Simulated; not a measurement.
Run report: GaP, geometry relaxation (part 1 of 2)

- system: GaP (P6₃mc, 4 atoms in the cell)
- method: DFT PBEsol, scalar-relativistic, plane waves, PAW, no spin polarisation

The structure derives from a Materials Project entry. It belongs to a series of runs on one base structure; here: relaxed at 11 GPa. Figures and captions count atoms from 1; the log counts them from 0 in places.

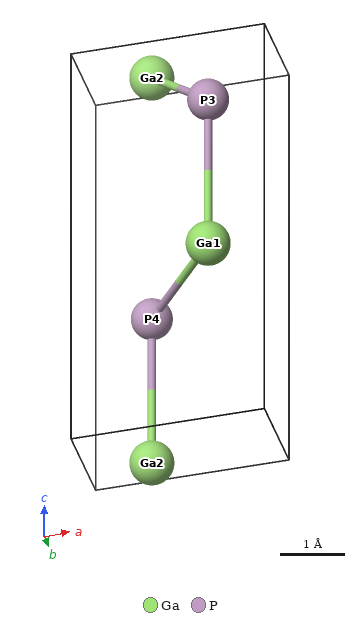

**Figure 1.** The input geometry (ball-and-stick view of the cell of the calculation, seen at an oblique angle; atoms are numbered from 1 in the order of the input).

Input:
```yaml
crystal:
  lattice:
    - [3.7645602947, 0.0, 0.0]
    - [-1.8822801474, 3.2602048493, 0.0]
    - [0.0, 0.0, 6.2145682857]
  atoms:
    - { symbol: Ga, position: [0.6666666667, 0.3333333333, 0.5003126685] }
    - { symbol: Ga, position: [0.3333333333, 0.6666666667, 0.0003126685] }
    - { symbol: P, position: [0.6666666667, 0.3333333333, 0.8736873315] }
    - { symbol: P, position: [0.3333333333, 0.6666666667, 0.3736873315] }
basis:
  ecutwfc: 420
kpoints:
  mp_grid: { grid: [12, 12, 6] }
hamiltonian:
  xc: pbesol
scf:
  occupations: { method: fixed }
output:
  forces: true
  stress: true
  eigenvalues: true
  write_density: true
  write_potential: true
  elf: true
  volumetric_format: npy
relax:
  adjacent_minimum: "off"
  f_tol: 0.001
  max_steps: 60
  cell: { stress_tol: 0.02, p_target: 11.0 }
```

Command:
```bash
dft run input.yaml --threads 1 --pin off --max-ram 3072MiB --backend cpu --events-out ev --progress --plain --runs-dir out
```

Log:
```
Engine: dft, aarch64-unknown-linux-gnu
Pseudopotentials: kind: paw
Pseudopotential: Ga, paw, valence charge 13, recommended cutoff 420 eV (normal), Ga.paw
Pseudopotential: P, paw, valence charge 5, recommended cutoff 420 eV (normal), P.paw
Functional definition: PBEsol
  exchange = pbesol_x
  correlation = pbesol_c
Crystal: 4 atoms, lattice volume = 76.273 Å³
Basis set: ecut = 420 eV, 1521 PW (Γ), exchange–correlation on 54×54×90 points (8 copies of the dense FFT grid, shifted against one another)
Bands: 22, of which v1, the nominal top of the filled ones, is band 18 counted from 1 (17 counted from 0)
Symmetry: 12 space group operations
Space group: P63mc (ITA 186), of the structure as read, at distance tolerance 4.2e-5 Å
k-points: 76 of 864 (time reversal used)
Non-local potential: Ga, projectors of the file, l = 0: 2, l = 1: 2, l = 2: 3, l = 3: 1
Non-local potential: P, projectors of the file, l = 0: 2, l = 1: 2, l = 2: 2
PAW form: soft (Blöchl's): semilocal exchange-correlation on the pseudo side does not see the compensation charge
PAW frozen core: Ga, regenerated for the run's functional, and the local potential with it (the file was generated under x = pbe(κ = 0.804, μ = 0.2195149727645171), c = pbe(β = 0.06672455060314922))
PAW frozen core: P, regenerated for the run's functional, and the local potential with it (the file was generated under x = pbe(κ = 0.804, μ = 0.2195149727645171), c = pbe(β = 0.06672455060314922))
PAW one-centre angular grid: Ga, 590 points (default); XC on 64 Gauss nodes
PAW one-centre angular grid: P, 110 points (default); XC on 64 Gauss nodes
Initial density: superposition of atomic densities (neutral atoms: chi_scale 0, normalization atom), corrected by the library's trained network
Initial wavefunctions: pseudopotential atomic-orbital guess
Functional: x = pbesol(κ = 0.804, μ = 0.12345679012345678), c = pbesol(β = 0.046)
SCF iter   1: F=—  HF=-8968.030869 eV  |F-HF|=—  |Δ(HF+E_count)|=         —  Δρ=4.69e-3  dr2=2.41e-2  ethr=1.77e-3  ⟨swp⟩=5.1  Hψ=7055  notcnv=0  defer=147
preconditioner: auto → Resta (q_TF=auto, 2.407 Å⁻¹)  ε∞=4.3  [insulator: Δε(μ)=1.262 eV  Ē_g=14.046 eV  n_scr=22 (ndim 8)  ℏωp=25.5 eV  f_vac=0.016  ε∞_Penn≈4.3]
SCF iter   2: F=—  HF=-8968.021280 eV  |F-HF|=—  |Δ(HF+E_count)|=   9.59e-3  Δρ=2.15e-3  dr2=4.77e-3  ethr=6.69e-5  ⟨swp⟩=2.2  Hψ=2916  notcnv=0  defer=150
SCF iter   3: F=—  HF=-8968.020091 eV  |F-HF|=—  |Δ(HF+E_count)|=   1.19e-3  Δρ=4.87e-4  dr2=1.95e-4  ethr=1.33e-5  ⟨swp⟩=3.4  Hψ=2951  notcnv=0  defer=150
SCF iter   4: F=—  HF=-8968.020161 eV  |F-HF|=—  |Δ(HF+E_count)|=   6.98e-5  Δρ=3.43e-4  dr2=8.18e-5  ethr=5.42e-7  ⟨swp⟩=2.0  Hψ=3193  notcnv=0  defer=147
SCF iter   5: F=—  HF=-8968.020090 eV  |F-HF|=—  |Δ(HF+E_count)|=   7.04e-5  Δρ=8.71e-5  dr2=7.25e-6  ethr=2.27e-7  ⟨swp⟩=2.0  Hψ=3051  notcnv=0  defer=137
SCF iter   6: F=—  HF=-8968.020098 eV  |F-HF|=—  |Δ(HF+E_count)|=   7.59e-6  Δρ=2.68e-5  dr2=3.59e-7  ethr=2.01e-8  ⟨swp⟩=3.0  Hψ=3170  notcnv=0  defer=145
SCF iter   7: F=-8968.020098 eV  HF=-8968.020098 eV  |F-HF|=1.31e-8  |Δ(HF+E_count)|=   3.32e-7  Δρ=3.46e-6  dr2=1.02e-8  ethr=2.78e-10  ⟨swp⟩=14.4  Hψ=14259  notcnv=0
SCF 1 converged in 7 iterations: F = -8968.020098 eV  dr2 = 1.02e-8
  Residual-converged pass: ⟨swp⟩=1.0  Hψ=1987  notcnv=0  max |occ|·‖R‖ = 7.1e-9 eV (tolerance 1.0e-8 eV)  dr2=1.02e-8  dr2_onsite=1.28e-9  max |Δocc| = 0.0e0
  greatest PAW one-centre occupation: 0.994 electrons in one spin orbital (limit 2), on the Ga atom at site 0 (counted from 0), in its partial waves of l = 2
relax step   1: F+E_penalty+E_count = -8968.02009815 eV  Δ(F+E_penalty+E_count) = +0.000e0 eV  max|allowed force component| = 4.628e-4 eV/Å  Δτ_max = 0.0000 Å  P = +5.000 GPa  Ω = 76.273 Å³  (7 SCF iters, dr2 threshold 1.00e-7 eV, accepted)
Crystal: 4 atoms, lattice volume = 73.019 Å³
Basis set: ecut = 420 eV, 1401 PW (Γ), exchange–correlation on 54×54×90 points (8 copies of the dense FFT grid, shifted against one another)
Initial density: handed on by an earlier stage of this run
Initial wavefunctions: those handed on with the density
iter 1 solved again at ethr=1.71e-5 eV; its pass at ethr=3.10e-3 eV (dr2=6.16e-3 eV) is discarded
SCF iter   1: F=—  HF=-8967.871546 eV  |F-HF|=—  |Δ(HF+E_count)|=         —  Δρ=2.58e-3  dr2=6.20e-3  ethr=1.71e-5  ⟨swp⟩=2.9  Hψ=8790  notcnv=0  defer=151
preconditioner: auto → Resta (q_TF=auto, 2.425 Å⁻¹)  ε∞=4.4  [insulator: Δε(μ)=1.274 eV  Ē_g=14.210 eV  n_scr=22 (ndim 8)  ℏωp=26.1 eV  f_vac=0.006  ε∞_Penn≈4.4]
SCF iter   2: F=—  HF=-8967.870171 eV  |F-HF|=—  |Δ(HF+E_count)|=   1.37e-3  Δρ=1.36e-3  dr2=1.74e-3  ethr=1.71e-5  ⟨swp⟩=2.8  Hψ=2335  notcnv=0  defer=150
SCF iter   3: F=—  HF=-8967.869890 eV  |F-HF|=—  |Δ(HF+E_count)|=   2.82e-4  Δρ=3.98e-4  dr2=1.06e-4  ethr=4.83e-6  ⟨swp⟩=3.0  Hψ=3120  notcnv=0  defer=150
SCF iter   4: F=—  HF=-8967.869869 eV  |F-HF|=—  |Δ(HF+E_count)|=   2.13e-5  Δρ=1.99e-4  dr2=3.27e-5  ethr=2.95e-7  ⟨swp⟩=2.0  Hψ=3169  notcnv=0  defer=132
SCF iter   5: F=—  HF=-8967.869870 eV  |F-HF|=—  |Δ(HF+E_count)|=   1.81e-6  Δρ=6.15e-5  dr2=3.52e-6  ethr=9.09e-8  ⟨swp⟩=2.0  Hψ=2990  notcnv=0  defer=126
SCF iter   6: F=-8967.869874 eV  HF=-8967.869874 eV  |F-HF|=1.52e-7  |Δ(HF+E_count)|=   3.19e-6  Δρ=1.09e-5  dr2=1.04e-7  ethr=1.11e-9  ⟨swp⟩=14.1  Hψ=15767  notcnv=0
SCF 2 converged in 6 iterations: F = -8967.869874 eV  dr2 = 1.04e-7
relax step   2: F+E_penalty+E_count = -8967.86987378 eV  Δ(F+E_penalty+E_count) = +1.502e-1 eV  max|allowed force component| = 5.503e-3 eV/Å  Δτ_max = 0.0012 Å  P = +10.074 GPa  Ω = 73.019 Å³  energy of the carried Pulay correction = +9.638e-4 eV  (6 SCF iters, dr2 threshold 4.00e-7 eV, accepted)
Crystal: 4 atoms, lattice volume = 72.453 Å³
iter 1 solved again at ethr=5.44e-7 eV; its pass at ethr=3.10e-3 eV (dr2=1.96e-4 eV) is discarded
SCF iter   1: F=—  HF=-8967.832817 eV  |F-HF|=—  |Δ(HF+E_count)|=         —  Δρ=4.88e-4  dr2=2.14e-4  ethr=5.44e-7  ⟨swp⟩=3.0  Hψ=8052  notcnv=0  defer=150
preconditioner: auto → Resta (q_TF=auto, 2.428 Å⁻¹)  ε∞=4.4  [insulator: Δε(μ)=1.238 eV  Ē_g=14.248 eV  n_scr=22 (ndim 8)  ℏωp=26.2 eV  f_vac=0.008  ε∞_Penn≈4.4]
SCF iter   2: F=—  HF=-8967.832770 eV  |F-HF|=—  |Δ(HF+E_count)|=   4.62e-5  Δρ=2.54e-4  dr2=6.01e-5  ethr=5.44e-7  ⟨swp⟩=2.3  Hψ=2230  notcnv=0  defer=150
SCF iter   3: F=—  HF=-8967.832762 eV  |F-HF|=—  |Δ(HF+E_count)|=   7.99e-6  Δρ=8.17e-5  dr2=4.18e-6  ethr=1.67e-7  ⟨swp⟩=3.0  Hψ=3053  notcnv=0  defer=150
SCF iter   4: F=—  HF=-8967.832761 eV  |F-HF|=—  |Δ(HF+E_count)|=   1.32e-6  Δρ=3.71e-5  dr2=1.24e-6  ethr=1.16e-8  ⟨swp⟩=2.0  Hψ=3046  notcnv=0  defer=150
SCF iter   5: F=-8967.832761 eV  HF=-8967.832761 eV  |F-HF|=9.22e-8  |Δ(HF+E_count)|=   2.45e-7  Δρ=1.15e-5  dr2=1.22e-7  ethr=1.11e-9  ⟨swp⟩=15.2  Hψ=15340  notcnv=0
SCF 3 converged in 5 iterations: F = -8967.832761 eV  dr2 = 1.22e-7
  Residual-converged pass: ⟨swp⟩=1.0  Hψ=1976  notcnv=0  max |occ|·‖R‖ = 7.1e-9 eV (tolerance 1.0e-8 eV)  dr2=1.22e-7  dr2_onsite=4.78e-9  max |Δocc| = 0.0e0
  greatest PAW one-centre occupation: 0.994 electrons in one spin orbital (limit 2), on the Ga atom at site 1 (counted from 0), in its partial waves of l = 2
relax step   3: F+E_penalty+E_count = -8967.83276141 eV  Δ(F+E_penalty+E_count) = +3.711e-2 eV  max|allowed force component| = 2.289e-3 eV/Å  Δτ_max = 0.0006 Å  P = +11.073 GPa  Ω = 72.453 Å³  energy of the carried Pulay correction = +1.136e-3 eV  (5 SCF iters, dr2 threshold 4.00e-7 eV, accepted)
Crystal: 4 atoms, lattice volume = 72.494 Å³
iter 1 solved again at ethr=2.59e-9 eV; its pass at ethr=3.10e-3 eV (dr2=9.32e-7 eV) is discarded
SCF iter   1: F=—  HF=-8967.835543 eV  |F-HF|=—  |Δ(HF+E_count)|=         —  Δρ=3.96e-5  dr2=1.08e-6  ethr=2.59e-9  ⟨swp⟩=2.2  Hψ=7775  notcnv=0  defer=1
preconditioner: auto → Resta (q_TF=auto, 2.428 Å⁻¹)  ε∞=4.4  [insulator: Δε(μ)=1.233 eV  Ē_g=14.249 eV  n_scr=22 (ndim 8)  ℏωp=26.2 eV  f_vac=0.008  ε∞_Penn≈4.4]
SCF iter   2: F=—  HF=-8967.835542 eV  |F-HF|=—  |Δ(HF+E_count)|=   4.83e-7  Δρ=1.87e-5  dr2=2.27e-7  ethr=2.59e-9  ⟨swp⟩=2.5  Hψ=2634  notcnv=0  defer=1
SCF iter   3: F=—  HF=-8967.835542 eV  |F-HF|=—  |Δ(HF+E_count)|=   4.94e-8  Δρ=6.80e-6  dr2=2.03e-8  ethr=6.30e-10  ⟨swp⟩=2.0  Hψ=3039  notcnv=0  defer=1
SCF iter   4: F=-8967.835542 eV  HF=-8967.835542 eV  |F-HF|=3.31e-10  |Δ(HF+E_count)|=   1.49e-8  Δρ=1.91e-6  dr2=2.76e-9  ethr=4.60e-11  ⟨swp⟩=10.8  Hψ=13254  notcnv=0
SCF 4 converged in 4 iterations: F = -8967.835542 eV  dr2 = 2.76e-9
relax step   4: F+E_penalty+E_count = -8967.83554227 eV  Δ(F+E_penalty+E_count) = -2.781e-3 eV  max|allowed force component| = 7.070e-4 eV/Å  Δτ_max = 0.0000 Å  P = +10.999 GPa  Ω = 72.494 Å³  energy of the carried Pulay correction = +1.123e-3 eV  (4 SCF iters, dr2 threshold 1.66e-8 eV, accepted)
Basis set: ecut = 420 eV, 1401 PW (Γ), exchange–correlation on 50×50×90 points (8 copies of the dense FFT grid, shifted against one another)
Initial wavefunctions: pseudopotential atomic-orbital guess (no wavefunctions were taken with the density)
iter 1 solved again at ethr=6.80e-8 eV; its pass at ethr=3.10e-3 eV (dr2=2.45e-5 eV) is discarded
SCF iter   1: F=—  HF=-8967.834544 eV  |F-HF|=—  |Δ(HF+E_count)|=         —  Δρ=6.14e-5  dr2=6.52e-7  ethr=6.80e-8  ⟨swp⟩=4.0  Hψ=12323  notcnv=0  defer=149
preconditioner: auto → Resta (q_TF=auto, 2.428 Å⁻¹)  ε∞=4.4  [insulator: Δε(μ)=1.234 eV  Ē_g=14.248 eV  n_scr=22 (ndim 8)  ℏωp=26.2 eV  f_vac=0.009  ε∞_Penn≈4.4]
SCF iter   2: F=—  HF=-8967.834539 eV  |F-HF|=—  |Δ(HF+E_count)|=   5.25e-6  Δρ=5.14e-5  dr2=7.68e-7  ethr=1.81e-9  ⟨swp⟩=2.1  Hψ=3033  notcnv=0  defer=131
SCF iter   3: F=—  HF=-8967.834539 eV  |F-HF|=—  |Δ(HF+E_count)|=   1.55e-7  Δρ=9.21e-6  dr2=1.59e-8  ethr=1.81e-9  ⟨swp⟩=2.0  Hψ=2790  notcnv=0  defer=131
SCF iter   4: F=—  HF=-8967.834539 eV  |F-HF|=—  |Δ(HF+E_count)|=   7.51e-8  Δρ=1.51e-6  dr2=9.34e-10  ethr=4.41e-11  ⟨swp⟩=2.2  Hψ=3067  notcnv=0  defer=132
SCF iter   5: F=—  HF=-8967.834539 eV  |F-HF|=—  |Δ(HF+E_count)|=   4.05e-9  Δρ=4.18e-7  dr2=4.52e-11  ethr=2.60e-12  ⟨swp⟩=2.1  Hψ=3047  notcnv=0  defer=131
SCF iter   6: F=-8967.834539 eV  HF=-8967.834539 eV  |F-HF|=0.00e0  |Δ(HF+E_count)|=  8.37e-11  Δρ=7.87e-8  dr2=2.08e-12  ethr=1.00e-12  ⟨swp⟩=11.8  Hψ=11163  notcnv=0
SCF 5 converged in 6 iterations: F = -8967.834539 eV  dr2 = 2.08e-12
relax step   5: F+E_penalty+E_count = -8967.83453905 eV  Δ(F+E_penalty+E_count) = +1.003e-3 eV  max|allowed force component| = 7.266e-4 eV/Å  Δτ_max = 0.0000 Å  P = +10.990 GPa  Ω = 72.494 Å³  stress off target by 1.13e-2 GPa  SCF on the basis re-selected at this cell (its energy is not comparable with the rows above)  (6 SCF iters)
```

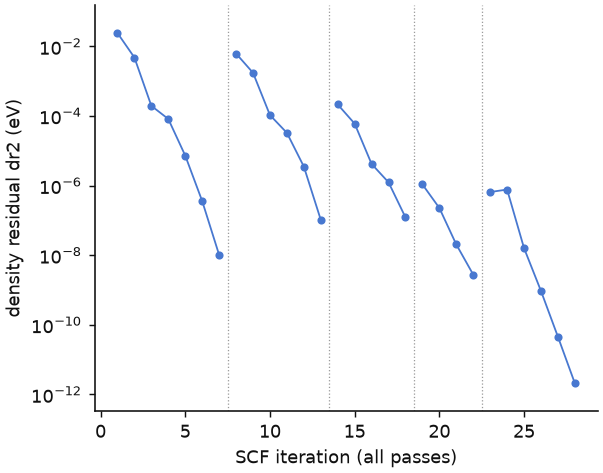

**Figure 2.** Convergence of the self-consistent field: density residual dr2 against the SCF iteration. The dotted lines part the SCF passes of the relaxation: geometry steps, rejected trials and re-solves on a re-selected basis. The 5 passes take 4 to 7 iterations each, 28 in all.

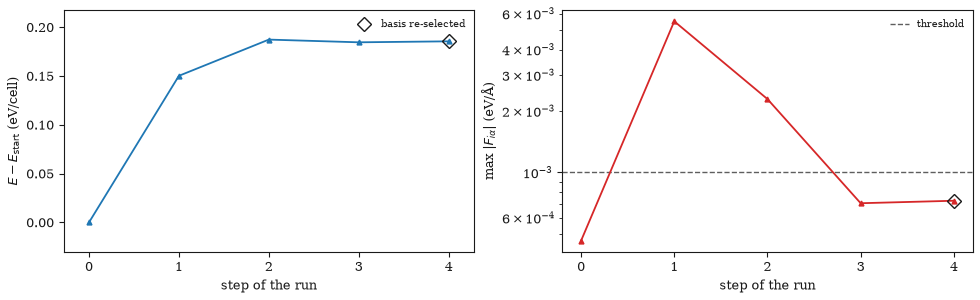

**Figure 3.** Progress of the relaxation, step by step (the first geometry is step 0 here and step 1 in the log).

The PBEsol cell relaxation behind this (4 atoms in its input) took 75 s (wall time) on one thread of Arm Neoverse V1, with a peak memory of 0.39 GiB. The host was shared, so the time is rough. The program was a development build.
